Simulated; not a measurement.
# Density of states of TiSeS monolayer

TiSeS monolayer, with a = 3.364 Å in the plane. A PBEsol calculation by the program (a plane-wave cutoff of 420 eV and 12 × 12 × 1 k-points). The curves are smoothed (Gaussian, σ = 0.15 eV). Zero is the Fermi level.

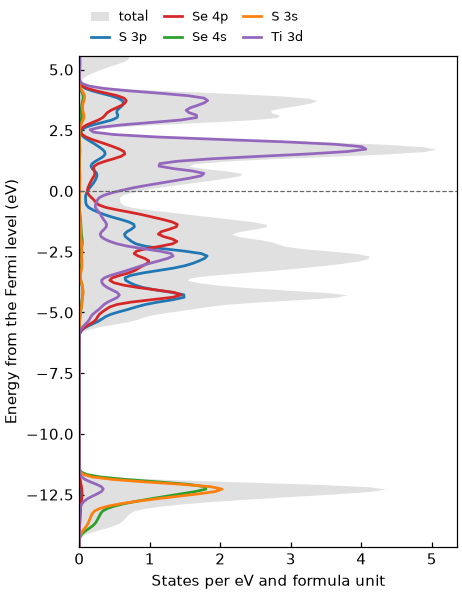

At the Fermi level lie 0.89 states per eV and formula unit, mostly Ti 3d (69 %) with S 3p (14 %) and Se 4p (13 %). From the Fermi level filled states run without a break down to −5.7 eV; the lowest 1 eV of this range is a mix of S 3p (42 %), Se 4p (26 %) and Ti 3d (18 %).

Counted by oxidation states this would be a semiconductor: PBEsol makes gaps too small and may have closed this one.

Cost of the run (SCF, states at listed k-points, fields at the nuclei and DOS, PBEsol, TiSeS, 3 atoms, k-mesh 12×12×1, cutoff 420 eV): 14 s of wall time on 2 threads of Arm Neoverse V1, shared host.
